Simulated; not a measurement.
In doubt: one-shot GW on d or f shells is unsure, so the values of those runs are not to be relied on.

Two G0W0 runs on InAgTe2 (I-42d).

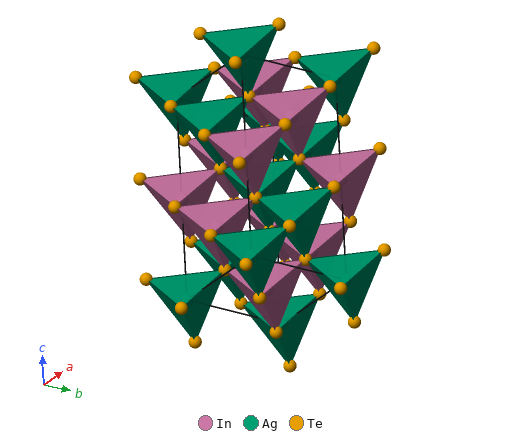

The structure (indium pink, silver teal, tellurium orange). Some periodic images of atoms are drawn too.

```xyz
8
Lattice="-3.2336 3.2336 6.3166 3.2336 -3.2336 6.3166 3.2336 3.2336 -6.3166" Properties=species:S:1:pos:R:3 pbc="T T T"
In    0.0000    0.0000    6.3165
In    3.2336    0.0000    3.1583
Ag    0.0000    0.0000    0.0000
Ag    0.0000    3.2336    3.1583
Te    1.5722    1.6168    1.5791
Te    1.6168    4.8950   -1.5791
Te    1.6614    1.6168    7.8957
Te    1.6168   -1.6614    4.7374
```

Geometry: measured cell, ions relaxed with PBE. The runs that relaxed it are not among those shown. Spin-orbit coupling is left out unless a run names it. PAW set soft_2, made with PBE.

The first (start PBE, 2×2×2 mesh, 461 empty bands, screening to 84 eV; 1 × NVIDIA GB200 (shared by 2 runs) with 24 threads of Arm Neoverse V2, shared host) gave, on its mesh: starting gap 0.16 eV, G0W0 gap 0.55 eV, RPA ε∞ (mean) 1193.80, 3.6 s.

Q: The second changes files from default PAW to hard PAW and mesh from 2×2×2 to 4×4×4. What does it give?

It gave: starting gap 0.17 eV, G0W0 gap 0.60 eV, RPA ε∞ (mean) 148.01, 38 s. The G0W0 gap moves by +0.05 eV, +0.01 eV from the start and +0.03 eV from the correction. Σc changes by −0.34 eV at the valence top and +0.58 eV at the conduction bottom, and Σx − Vxc between them by −0.88 eV.

Limits: not at the basis limit; model gap, bands may invert with spin-orbit coupling; screening runs away on this mesh; d shell near the gap, gap tends to lie low; no spin-orbit coupling; coarse k mesh.

[Paths, hosts, dates, memory and timing lines, banners, echoed tables and standing remarks are left out of the program output.]

[Logs are printed without paths, hosts, clocks, repeated set-up lines and the standing remarks that a program may print on its own settings, such as how far it seeks lower states.]

[Runs of the session that timed out or met a known fault of the program may be left out.]

[Cells called generated may have been cut or substituted from an entry of the Crystallography Open Database or the Materials Project.]

[Hosts, paths, dates, database ids (printed as entryN), source tags and the programs' standing remarks are cut or masked in the printed files.]
